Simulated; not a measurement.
# Where the states of 1T-SnS₂ monolayer lie

1T-SnS₂ monolayer, a = 3.586 Å in the plane. Computed with LDA (a plane-wave cutoff of 420 eV and 12 × 12 × 1 k-points). The curves are smoothed (Gaussian, σ = 0.2 eV). Zero is the top of the valence band.

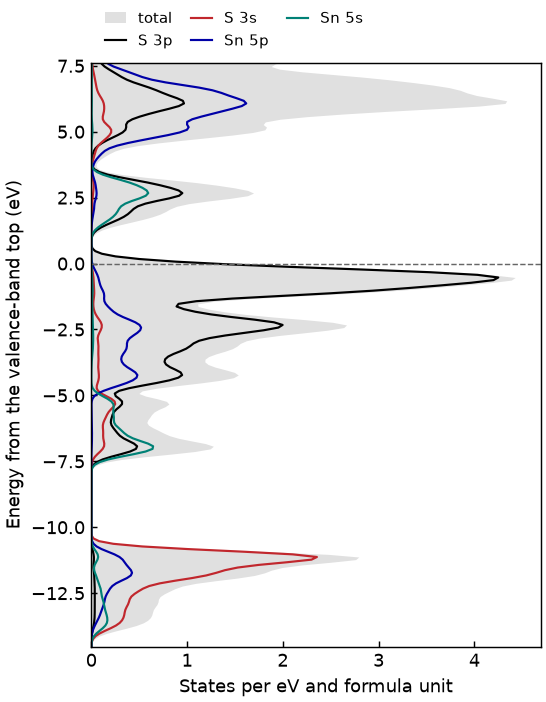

**What are the highest filled states made of?** Almost purely S 3p (96 %), counted over the uppermost 1 eV.

**What are the lowest empty states made of?** A mix of S 3p (55 %) and Sn 5s (35 %), counted over 1.5 eV from the edge.

**Where in the plot is the highest peak of filled states, and what makes it?** Near −0.5 eV; nearly all S 3p (96 %).

**Which shell gives the states between −13.9 and −10.8 eV, and how many electrons per formula unit do they hold?** Mostly S 3s (72 %) with Sn 5p (16 %); 4 electrons.

LDA as a rule gives too small a gap. Spin–orbit coupling is left out; with Sn it would split and shift some states.

Cost of the run (SCF, states at listed k-points, fields at the nuclei and DOS, LDA, SnS2, 3 atoms, k-mesh 12×12×1, cutoff 420 eV): 3.4 s of wall time on 4 threads of Arm Neoverse V2, shared host.
